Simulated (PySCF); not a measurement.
**CH₆Si: core binding energies at several levels of theory**

Aim: compute the core binding energies of CH₆Si (`C[SiH3]`) at several levels, and see how far they spread and what each costs.

Programs: PySCF 2.14.0, with density-fitted response routines of our own. Each step states its level of theory. These are calculated values for one molecule in the gas phase, unless marked as measured. Atoms are numbered from 0 throughout.

**Experimental background.**

Motozaki, Otsuka, Endo, Chong, Polym. J. 2004, 36, 600 reports, for the gas: Si2p binding energy of Si1 106.82 eV.

Xu, Prendergast, Qian, J. Chem. Theory Comput. 2022, 18, 5471 reports, for the gas: C1s binding energy of C0 290.31 eV.

The results are compared with them further down.

## 1. The molecule as given

8 atoms, charge 0, multiplicity 1; geometry from: GFN2-xTB. The atoms were then displaced at random by about 0.01 Å, so the start is not that level's minimum.

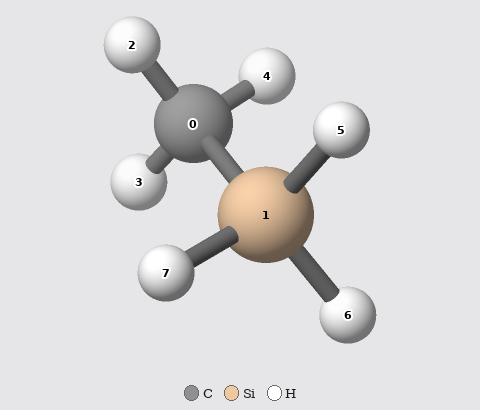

The starting geometry (carbon grey, silicon light orange, hydrogen white), atoms numbered.

## 2. Geometry optimisation at PBE0-D3(BJ)/def2-SVP

Job settings and geometry (Å):

```
{"job": {"xc": "PBE0", "basis": "def2-SVP", "d3": "d3bj", "grid": 1, "shake": 0.01, "kind": "geom"}, "charge": 0, "multiplicity": 1}
C     -0.954740    -0.140540     0.020190
Si     0.901140     0.103810    -0.023190
H     -1.459340     0.559510     0.720020
H     -1.214380    -1.125660     0.296790
H     -1.417750     0.075620    -0.968610
H      1.223810     1.487580    -0.415280
H      1.503220    -0.825460    -0.986890
H      1.473170    -0.153990     1.304500
```

Started as:

```bash
> OMP_NUM_THREADS=1 python probes_run.py task.json out
```

One launch serves the whole session: the jobs run in the order shown.

The program printed:

```text
step   0  E = -330.90476489  max force = 0.038271
step   1  E = -330.90667066  max force = 0.011527
step   2  E = -330.90708383  max force = 0.002706
step   3  E = -330.90718998  max force = 0.001677
step   4  E = -330.90723083  max force = 0.001280
step   5  E = -330.90725207  max force = 0.000586
step   6  E = -330.90727743  max force = 0.001156
step   7  E = -330.90730505  max force = 0.001596
step   8  E = -330.90732042  max force = 0.001095
step   9  E = -330.90732385  max force = 0.000306
optimisation converged
```

Run time: 15 s. Hardware: 1 thread of Arm Neoverse N1, shared host; peak memory 0.29 GiB.

Step by step:

```
step  energy from step 0 (eV)  largest force component (eV/Å)
   0                   0.0000                          1.9680
   1                  -0.0519                          0.5927
   2                  -0.0631                          0.1391
   3                  -0.0660                          0.0862
   4                  -0.0671                          0.0658
   5                  -0.0677                          0.0301
   6                  -0.0684                          0.0594
   7                  -0.0691                          0.0821
   8                  -0.0695                          0.0563
   9                  -0.0696                          0.0157
```

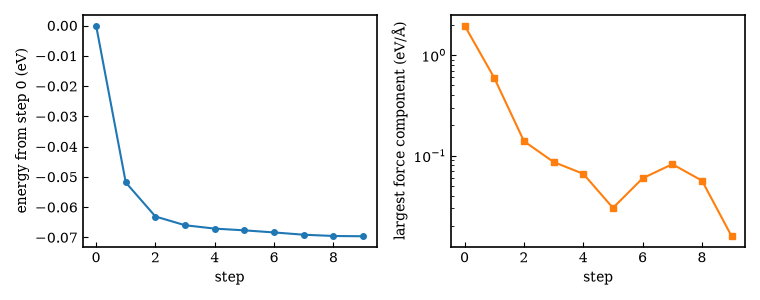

Energy and force, step by step.

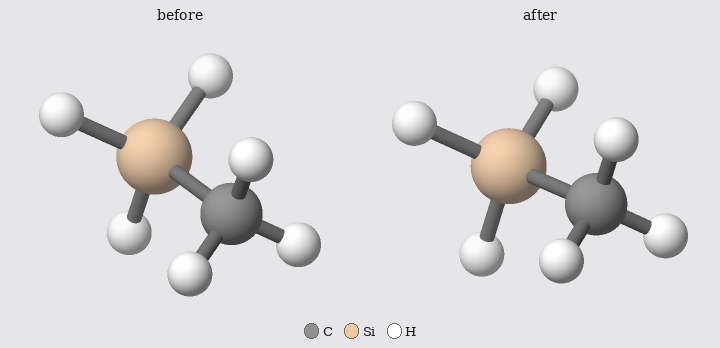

Before and after, at one scale.

Close pairs (by a distance rule), those that changed most:

```
  bond  before (Å)  after (Å)  change (Å)
 C0–H3       1.056      1.101      +0.045
Si1–H6       1.468      1.496      +0.028
Si1–H7       1.468      1.496      +0.028
Si1–H5       1.474      1.496      +0.022
 C0–H4       1.113      1.101      -0.012
 C0–H2       1.111      1.101      -0.011
C0–Si1       1.872      1.879      +0.007
```

The next job starts from the end point, and lists it.

```
                         at the end point                   value
  point group (found at 0.08 Å tolerance)                     C3v
rotational constants (GHz, main isotopes)  55.425, 10.853, 10.853
                        dipole moment (D)                    0.80
```

## 3. X-ray photoelectron lines: SCAN, X2C

Job settings and geometry (Å):

```
{"job": {"kind": "xps"}, "charge": 0, "multiplicity": 1}
C     -1.000315    -0.092418     0.207599
Si     0.841217     0.086311    -0.121616
H     -1.319814     0.576002     1.021392
H     -1.247640    -1.125396     0.497052
H     -1.583978     0.159279    -0.691038
H      1.175225     1.490194    -0.516428
H      1.272443    -0.824799    -1.227081
H      1.634036    -0.254765     1.100489
```

Method: delta-SCF UKS SCAN, pcX-2 on the ionised atom, pcseg-1 elsewhere, spin-free X2C.

The program printed:

```text
ground state, core basis on atom 0 (C), 93 functions
  cycle   1  E = -331.70349981  |g| = 3.84e-01
  cycle   2  E = -331.66994424  |g| = 5.16e-01
  cycle   3  E = -331.74091465  |g| = 3.18e-02
  cycle   4  E = -331.74124711  |g| = 6.49e-03
  cycle   5  E = -331.74125976  |g| = 1.69e-03
  cycle   6  E = -331.74126339  |g| = 6.23e-04
  cycle   7  E = -331.74126300  |g| = 5.49e-05
  E(ground) = -331.77248614 Eh
hole in C 1s of atom 0
  cycle   1  E = -320.50627049  |g| = 1.50e+00
  cycle   2  E = -320.00739863  |g| = 1.69e+00
  cycle   3  E = -321.03755695  |g| = 2.85e-01
  cycle   4  E = -321.06855450  |g| = 4.51e-02
  cycle   5  E = -321.06919640  |g| = 8.82e-03
  cycle   6  E = -321.06923443  |g| = 4.26e-03
  cycle   7  E = -321.06924663  |g| = 1.03e-03
  cycle   8  E = -321.06924802  |g| = 4.72e-04
  E(ion) = -321.09940827 Eh   <S^2> = 0.7669   hole on atom = 1.000   binding energy = 290.429 eV
ground state, core basis on atom 1 (Si), 104 functions
  cycle   1  E = -331.83495630  |g| = 2.87e-01
  cycle   2  E = -331.83502100  |g| = 3.49e-02
  cycle   3  E = -331.83499887  |g| = 2.63e-02
  cycle   4  E = -331.83511774  |g| = 7.04e-03
  cycle   5  E = -331.83513180  |g| = 5.97e-04
  cycle   6  E = -331.83513100  |g| = 7.04e-05
  E(ground) = -331.82500805 Eh
hole in Si 1s of atom 1
  cycle   1  E = -262.91847909  |g| = 4.35e+00
  cycle   2  E = -263.26927553  |g| = 2.01e+00
  cycle   3  E = -263.80986018  |g| = 5.43e-01
  cycle   4  E = -263.94992952  |g| = 1.87e-01
  cycle   5  E = -263.96911730  |g| = 5.08e-02
  cycle   6  E = -263.97018381  |g| = 2.36e-02
  cycle   7  E = -263.97049075  |g| = 3.24e-03
  cycle   8  E = -263.97049666  |g| = 7.28e-04
  cycle   9  E = -263.97049686  |g| = 1.53e-04
  E(ion) = -263.96833643 Eh   <S^2> = 0.7524   hole on atom = 1.000   binding energy = 1846.474 eV
hole in Si 2p of atom 1
  cycle   1  E = -327.57767495  |g| = 1.23e+00
  cycle   2  E = -327.58258470  |g| = 9.72e-01
  cycle   3  E = -327.88033656  |g| = 1.53e-01
  cycle   4  E = -327.89250270  |g| = 6.16e-02
  cycle   5  E = -327.89433372  |g| = 2.49e-02
  cycle   6  E = -327.89468081  |g| = 4.43e-03
  cycle   7  E = -327.89469103  |g| = 9.16e-04
  cycle   8  E = -327.89469250  |g| = 1.42e-04
  E(ion) = -327.89588171 Eh   <S^2> = 0.7520   hole on atom = 1.002   binding energy = 106.917 eV
  2p3/2 = 106.718 eV   2p1/2 = 107.342 eV
```

Run time: 10 s. Hardware: 1 thread of Arm Neoverse N1, shared host; peak memory 0.33 GiB.

Binding energies by hole, beside the orbital energy of the ground state; the difference holds orbital relaxation and, for a density functional, its self-interaction error:

```
       hole  stands for                 environment  ΔSCF (eV; 2p as the shell's mean)  −ε (eV)   ⟨S²⟩  measured (eV)
  C1s on C0          C0  methyl carbon bonded to Si                             290.43    273.4  0.767         290.31
Si1s on Si1         Si1    silicon bonded to C, 3 H                            1846.47   1793.1  0.752              –
Si2p on Si1         Si1    silicon bonded to C, 3 H                             106.93     95.9  0.752         106.82
```

Measured: gas; Motozaki, Otsuka, Endo, Chong, Polym. J. 2004, 36, 600; gas; Xu, Prendergast, Qian, J. Chem. Theory Comput. 2022, 18, 5471.

With the spin-orbit splitting: Si1 2p3/2 106.72, 2p1/2 107.34 eV. The table gives each 2p level as the mean over the whole 2p shell (two parts 2p3/2, one part 2p1/2), which differs a little from the single hole in the log.

## 4. Core holes by ΔSCF: r2SCAN, X2C

Settings changed since step 3:

```diff
@@ -1,2 +1,2 @@
-{"job": {"kind": "xps"}, "charge": 0, "multiplicity": 1}
+{"job": {"kind": "xps", "xc": "r2SCAN"}, "charge": 0, "multiplicity": 1}
 C     -1.000315    -0.092418     0.207599
```

With the program's defaults for keys left out, this is: delta-SCF UKS r2SCAN, pcX-2 on the ionised atom, pcseg-1 elsewhere, spin-free X2C.

The program printed:

```text
ground state, core basis on atom 0 (C), 93 functions
  cycle   1  E = -331.67343721  |g| = 3.65e-01
  cycle   2  E = -331.64256089  |g| = 4.89e-01
  cycle   3  E = -331.70724015  |g| = 2.69e-02
  cycle   4  E = -331.70750823  |g| = 5.60e-03
  cycle   5  E = -331.70752089  |g| = 1.05e-03
  cycle   6  E = -331.70752054  |g| = 3.37e-04
  E(ground) = -331.70928094 Eh
hole in C 1s of atom 0
  cycle   1  E = -320.48090765  |g| = 1.50e+00
  cycle   2  E = -319.97950164  |g| = 1.69e+00
  cycle   3  E = -321.00551684  |g| = 2.70e-01
  cycle   4  E = -321.03542978  |g| = 3.78e-02
  cycle   5  E = -321.03613149  |g| = 7.97e-03
  cycle   6  E = -321.03616958  |g| = 2.75e-03
  cycle   7  E = -321.03617756  |g| = 8.57e-04
  cycle   8  E = -321.03617730  |g| = 2.85e-04
  E(ion) = -321.03801977 Eh   <S^2> = 0.7648   hole on atom = 1.000   binding energy = 290.380 eV
ground state, core basis on atom 1 (Si), 104 functions
  cycle   1  E = -331.77353646  |g| = 3.01e-01
  cycle   2  E = -331.77357934  |g| = 3.39e-02
  cycle   3  E = -331.77354322  |g| = 2.87e-02
  cycle   4  E = -331.77369403  |g| = 6.87e-03
  cycle   5  E = -331.77370781  |g| = 6.09e-04
  cycle   6  E = -331.77370550  |g| = 5.36e-05
  E(ground) = -331.77377698 Eh
hole in Si 1s of atom 1
  cycle   1  E = -262.86333345  |g| = 4.35e+00
  cycle   2  E = -263.23960906  |g| = 1.97e+00
  cycle   3  E = -263.76852331  |g| = 5.42e-01
  cycle   4  E = -263.90228381  |g| = 2.03e-01
  cycle   5  E = -263.92537710  |g| = 5.35e-02
  cycle   6  E = -263.92692944  |g| = 1.10e-02
  cycle   7  E = -263.92699741  |g| = 1.30e-03
  cycle   8  E = -263.92699717  |g| = 3.01e-04
  E(ion) = -263.92781364 Eh   <S^2> = 0.7525   hole on atom = 1.000   binding energy = 1846.183 eV
hole in Si 2p of atom 1
  cycle   1  E = -327.52173827  |g| = 1.22e+00
  cycle   2  E = -327.54050617  |g| = 9.64e-01
  cycle   3  E = -327.82871562  |g| = 1.47e-01
  cycle   4  E = -327.84041023  |g| = 6.53e-02
  cycle   5  E = -327.84244665  |g| = 2.53e-02
  cycle   6  E = -327.84281195  |g| = 2.27e-03
  cycle   7  E = -327.84281451  |g| = 7.10e-04
  cycle   8  E = -327.84281401  |g| = 1.91e-04
  E(ion) = -327.84304506 Eh   <S^2> = 0.7526   hole on atom = 1.002   binding energy = 106.961 eV
  2p3/2 = 106.765 eV   2p1/2 = 107.386 eV
```

Wall time 10 s (1 thread of Arm Neoverse N1, shared host); peak memory 0.34 GiB.

Binding energies by hole, beside the orbital energy of the ground state; the difference holds orbital relaxation and, for a density functional, its self-interaction error:

```
       hole  stands for                 environment  ΔSCF (eV; 2p as the shell's mean)  −ε (eV)   ⟨S²⟩  measured (eV)
  C1s on C0          C0  methyl carbon bonded to Si                             290.38    272.9  0.765         290.31
Si1s on Si1         Si1    silicon bonded to C, 3 H                            1846.18   1794.7  0.752              –
Si2p on Si1         Si1    silicon bonded to C, 3 H                             106.97     96.1  0.753         106.82
```

Measured: gas; Motozaki, Otsuka, Endo, Chong, Polym. J. 2004, 36, 600; gas; Xu, Prendergast, Qian, J. Chem. Theory Comput. 2022, 18, 5471.

With the spin-orbit splitting: Si1 2p3/2 106.77, 2p1/2 107.39 eV. The table gives each 2p level as the mean over the whole 2p shell (two parts 2p3/2, one part 2p1/2), which differs a little from the single hole in the log.

## 5. X-ray photoelectron lines: B3LYP, X2C

Settings changed since step 4:

```diff
@@ -1,2 +1,2 @@
-{"job": {"kind": "xps", "xc": "r2SCAN"}, "charge": 0, "multiplicity": 1}
+{"job": {"kind": "xps", "xc": "B3LYP"}, "charge": 0, "multiplicity": 1}
 C     -1.000315    -0.092418     0.207599
```

With the program's defaults for keys left out, this is: delta-SCF UKS B3LYP, pcX-2 on the ionised atom, pcseg-1 elsewhere, spin-free X2C.

The program printed:

```text
ground state, core basis on atom 0 (C), 93 functions
  cycle   1  E = -331.77004862  |g| = 3.35e-01
  cycle   2  E = -331.75380499  |g| = 4.11e-01
  cycle   3  E = -331.79812285  |g| = 2.04e-02
  cycle   4  E = -331.79826432  |g| = 4.52e-03
  cycle   5  E = -331.79827133  |g| = 9.52e-04
  cycle   6  E = -331.79827160  |g| = 1.52e-04
  E(ground) = -331.79817266 Eh
hole in C 1s of atom 0
  cycle   1  E = -320.56683429  |g| = 1.51e+00
  cycle   2  E = -320.16301415  |g| = 1.65e+00
  cycle   3  E = -321.09998805  |g| = 2.35e-01
  cycle   4  E = -321.12195870  |g| = 2.77e-02
  cycle   5  E = -321.12231635  |g| = 3.85e-03
  cycle   6  E = -321.12232831  |g| = 1.44e-03
  cycle   7  E = -321.12232984  |g| = 5.73e-04
  cycle   8  E = -321.12233038  |g| = 1.32e-04
  E(ion) = -321.12223601 Eh   <S^2> = 0.7597   hole on atom = 1.000   binding energy = 290.507 eV
ground state, core basis on atom 1 (Si), 104 functions
  cycle   1  E = -331.86504189  |g| = 1.64e-01
  cycle   2  E = -331.86515165  |g| = 3.40e-02
  cycle   3  E = -331.86520505  |g| = 1.67e-02
  cycle   4  E = -331.86523612  |g| = 2.29e-03
  cycle   5  E = -331.86523718  |g| = 4.48e-04
  E(ground) = -331.86521023 Eh
hole in Si 1s of atom 1
  cycle   1  E = -262.98621765  |g| = 4.39e+00
  cycle   2  E = -263.43859646  |g| = 1.94e+00
  cycle   3  E = -263.95152692  |g| = 4.66e-01
  cycle   4  E = -264.04294445  |g| = 1.54e-01
  cycle   5  E = -264.05600682  |g| = 3.72e-02
  cycle   6  E = -264.05674306  |g| = 6.73e-03
  cycle   7  E = -264.05676785  |g| = 7.16e-04
  cycle   8  E = -264.05676825  |g| = 1.67e-04
  E(ion) = -264.05676614 Eh   <S^2> = 0.7518   hole on atom = 1.000   binding energy = 1845.162 eV
hole in Si 2p of atom 1
  cycle   1  E = -327.61495835  |g| = 1.22e+00
  cycle   2  E = -327.68412617  |g| = 9.15e-01
  cycle   3  E = -327.92879205  |g| = 1.06e-01
  cycle   4  E = -327.93451542  |g| = 4.88e-02
  cycle   5  E = -327.93567113  |g| = 1.64e-02
  cycle   6  E = -327.93582165  |g| = 1.22e-03
  cycle   7  E = -327.93582245  |g| = 3.92e-04
  E(ion) = -327.93580461 Eh   <S^2> = 0.7522   hole on atom = 1.002   binding energy = 106.925 eV
  2p3/2 = 106.729 eV   2p1/2 = 107.348 eV
```

Run time: 9.7 s. Hardware: 1 thread of Arm Neoverse N1, shared host; peak memory 0.38 GiB.

Binding energies by hole, beside the orbital energy of the ground state; the difference holds orbital relaxation and, for a density functional, its self-interaction error:

```
       hole  stands for                 environment  ΔSCF (eV; 2p as the shell's mean)  −ε (eV)   ⟨S²⟩  measured (eV)
  C1s on C0          C0  methyl carbon bonded to Si                             290.51    276.7  0.760         290.31
Si1s on Si1         Si1    silicon bonded to C, 3 H                            1845.16   1802.7  0.752              –
Si2p on Si1         Si1    silicon bonded to C, 3 H                             106.94     98.6  0.752         106.82
```

Measured: gas; Motozaki, Otsuka, Endo, Chong, Polym. J. 2004, 36, 600; gas; Xu, Prendergast, Qian, J. Chem. Theory Comput. 2022, 18, 5471.

With the spin-orbit splitting: Si1 2p3/2 106.73, 2p1/2 107.35 eV. The table gives each 2p level as the mean over the whole 2p shell (two parts 2p3/2, one part 2p1/2), which differs a little from the single hole in the log.

## 6. Core holes by ΔSCF: PBE0, X2C

Settings changed since step 5:

```diff
@@ -1,2 +1,2 @@
-{"job": {"kind": "xps", "xc": "B3LYP"}, "charge": 0, "multiplicity": 1}
+{"job": {"kind": "xps", "xc": "PBE0"}, "charge": 0, "multiplicity": 1}
 C     -1.000315    -0.092418     0.207599
```

Level: delta-SCF UKS PBE0, pcX-2 on the ionised atom, pcseg-1 elsewhere, spin-free X2C.

The program printed:

```text
ground state, core basis on atom 0 (C), 93 functions
  cycle   1  E = -331.56751857  |g| = 2.85e-01
  cycle   2  E = -331.56093030  |g| = 3.23e-01
  cycle   3  E = -331.58804674  |g| = 1.48e-02
  cycle   4  E = -331.58811829  |g| = 2.92e-03
  cycle   5  E = -331.58812228  |g| = 6.14e-04
  cycle   6  E = -331.58812285  |g| = 1.30e-04
  E(ground) = -331.58806849 Eh
hole in C 1s of atom 0
  cycle   1  E = -320.37664878  |g| = 1.51e+00
  cycle   2  E = -320.09573565  |g| = 1.53e+00
  cycle   3  E = -320.91171887  |g| = 2.23e-01
  cycle   4  E = -320.93183662  |g| = 2.47e-02
  cycle   5  E = -320.93212923  |g| = 3.81e-03
  cycle   6  E = -320.93214371  |g| = 1.61e-03
  cycle   7  E = -320.93214704  |g| = 6.12e-04
  cycle   8  E = -320.93214770  |g| = 1.20e-04
  E(ion) = -320.93209908 Eh   <S^2> = 0.7627   hole on atom = 1.000   binding energy = 289.964 eV
ground state, core basis on atom 1 (Si), 104 functions
  cycle   1  E = -331.65408795  |g| = 2.08e-01
  cycle   2  E = -331.65414984  |g| = 2.49e-02
  cycle   3  E = -331.65416381  |g| = 1.72e-02
  cycle   4  E = -331.65421254  |g| = 3.43e-03
  cycle   5  E = -331.65421482  |g| = 2.54e-04
  E(ground) = -331.65420216 Eh
hole in Si 1s of atom 1
  cycle   1  E = -262.80766793  |g| = 4.38e+00
  cycle   2  E = -263.35407968  |g| = 1.81e+00
  cycle   3  E = -263.80059870  |g| = 4.04e-01
  cycle   4  E = -263.86870498  |g| = 1.28e-01
  cycle   5  E = -263.87776627  |g| = 2.85e-02
  cycle   6  E = -263.87819481  |g| = 5.11e-03
  cycle   7  E = -263.87820936  |g| = 6.02e-04
  cycle   8  E = -263.87820958  |g| = 1.91e-04
  E(ion) = -263.87822500 Eh   <S^2> = 0.7519   hole on atom = 1.000   binding energy = 1844.278 eV
hole in Si 2p of atom 1
  cycle   1  E = -327.41811754  |g| = 1.22e+00
  cycle   2  E = -327.52704218  |g| = 8.44e-01
  cycle   3  E = -327.73273886  |g| = 9.42e-02
  cycle   4  E = -327.73727633  |g| = 4.17e-02
  cycle   5  E = -327.73813297  |g| = 1.32e-02
  cycle   6  E = -327.73823080  |g| = 1.20e-03
  cycle   7  E = -327.73823190  |g| = 4.33e-04
  E(ion) = -327.73822960 Eh   <S^2> = 0.7527   hole on atom = 1.002   binding energy = 106.559 eV
  2p3/2 = 106.364 eV   2p1/2 = 106.980 eV
```

It took 9.1 s on 1 thread of Arm Neoverse N1, shared host; peak memory 0.38 GiB.

Binding energies by hole, beside the orbital energy of the ground state; the difference holds orbital relaxation and, for a density functional, its self-interaction error:

```
       hole  stands for                 environment  ΔSCF (eV; 2p as the shell's mean)  −ε (eV)   ⟨S²⟩  measured (eV)
  C1s on C0          C0  methyl carbon bonded to Si                             289.96    278.1  0.763         290.31
Si1s on Si1         Si1    silicon bonded to C, 3 H                            1844.28   1806.4  0.752              –
Si2p on Si1         Si1    silicon bonded to C, 3 H                             106.57     99.3  0.753         106.82
```

Measured: gas; Motozaki, Otsuka, Endo, Chong, Polym. J. 2004, 36, 600; gas; Xu, Prendergast, Qian, J. Chem. Theory Comput. 2022, 18, 5471.

With the spin-orbit splitting: Si1 2p3/2 106.36, 2p1/2 106.98 eV. The table gives each 2p level as the mean over the whole 2p shell (two parts 2p3/2, one part 2p1/2), which differs a little from the single hole in the log.

## 7. X-ray photoelectron lines: PBE, X2C

Settings changed since step 6:

```diff
@@ -1,2 +1,2 @@
-{"job": {"kind": "xps", "xc": "PBE0"}, "charge": 0, "multiplicity": 1}
+{"job": {"kind": "xps", "xc": "PBE"}, "charge": 0, "multiplicity": 1}
 C     -1.000315    -0.092418     0.207599
```

With the program's defaults for keys left out, this is: delta-SCF UKS PBE, pcX-2 on the ionised atom, pcseg-1 elsewhere, spin-free X2C.

The program printed:

```text
ground state, core basis on atom 0 (C), 93 functions
  cycle   1  E = -331.50080357  |g| = 4.22e-01
  cycle   2  E = -331.42818887  |g| = 6.54e-01
  cycle   3  E = -331.54716982  |g| = 4.06e-02
  cycle   4  E = -331.54779821  |g| = 7.19e-03
  cycle   5  E = -331.54782013  |g| = 1.43e-03
  cycle   6  E = -331.54782027  |g| = 4.68e-04
  E(ground) = -331.54774622 Eh
hole in C 1s of atom 0
  cycle   1  E = -320.34729580  |g| = 1.52e+00
  cycle   2  E = -319.56799456  |g| = 1.91e+00
  cycle   3  E = -320.86511492  |g| = 3.02e-01
  cycle   4  E = -320.90246055  |g| = 5.65e-02
  cycle   5  E = -320.90402723  |g| = 9.73e-03
  cycle   6  E = -320.90408121  |g| = 2.91e-03
  cycle   7  E = -320.90408697  |g| = 4.58e-04
  E(ion) = -320.90401540 Eh   <S^2> = 0.7603   hole on atom = 1.000   binding energy = 289.631 eV
ground state, core basis on atom 1 (Si), 104 functions
  cycle   1  E = -331.61451033  |g| = 2.67e-01
  cycle   2  E = -331.61456425  |g| = 3.96e-02
  cycle   3  E = -331.61456623  |g| = 2.97e-02
  cycle   4  E = -331.61468981  |g| = 6.33e-03
  cycle   5  E = -331.61470081  |g| = 1.17e-03
  cycle   6  E = -331.61470068  |g| = 9.98e-05
  E(ground) = -331.61468050 Eh
hole in Si 1s of atom 1
  cycle   1  E = -262.80056670  |g| = 4.41e+00
  cycle   2  E = -262.95611666  |g| = 2.23e+00
  cycle   3  E = -263.61832380  |g| = 6.86e-01
  cycle   4  E = -263.83494031  |g| = 2.73e-01
  cycle   5  E = -263.87528024  |g| = 8.61e-02
  cycle   6  E = -263.87923512  |g| = 1.76e-02
  cycle   7  E = -263.87940386  |g| = 2.07e-03
  cycle   8  E = -263.87940592  |g| = 3.45e-04
  E(ion) = -263.87942311 Eh   <S^2> = 0.7514   hole on atom = 1.000   binding energy = 1843.170 eV
hole in Si 2p of atom 1
  cycle   1  E = -327.38704512  |g| = 1.23e+00
  cycle   2  E = -327.29528919  |g| = 1.11e+00
  cycle   3  E = -327.68739323  |g| = 1.84e-01
  cycle   4  E = -327.70528118  |g| = 8.61e-02
  cycle   5  E = -327.70868718  |g| = 3.54e-02
  cycle   6  E = -327.70940580  |g| = 2.61e-03
  cycle   7  E = -327.70940811  |g| = 6.14e-04
  cycle   8  E = -327.70940809  |g| = 6.36e-05
  E(ion) = -327.70940131 Eh   <S^2> = 0.7517   hole on atom = 1.002   binding energy = 106.268 eV
  2p3/2 = 106.071 eV   2p1/2 = 106.694 eV
```

Run time: 6.7 s. Hardware: 1 thread of Arm Neoverse N1, shared host; peak memory 0.38 GiB.

Binding energies by hole, beside the orbital energy of the ground state; the difference holds orbital relaxation and, for a density functional, its self-interaction error:

```
       hole  stands for                 environment  ΔSCF (eV; 2p as the shell's mean)  −ε (eV)   ⟨S²⟩  measured (eV)
  C1s on C0          C0  methyl carbon bonded to Si                             289.63    268.9  0.760         290.31
Si1s on Si1         Si1    silicon bonded to C, 3 H                            1843.17   1783.2  0.751              –
Si2p on Si1         Si1    silicon bonded to C, 3 H                             106.28     93.8  0.752         106.82
```

Measured: gas; Motozaki, Otsuka, Endo, Chong, Polym. J. 2004, 36, 600; gas; Xu, Prendergast, Qian, J. Chem. Theory Comput. 2022, 18, 5471.

With the spin-orbit splitting: Si1 2p3/2 106.07, 2p1/2 106.69 eV. The table gives each 2p level as the mean over the whole 2p shell (two parts 2p3/2, one part 2p1/2), which differs a little from the single hole in the log.

[end of part 1 of 3]
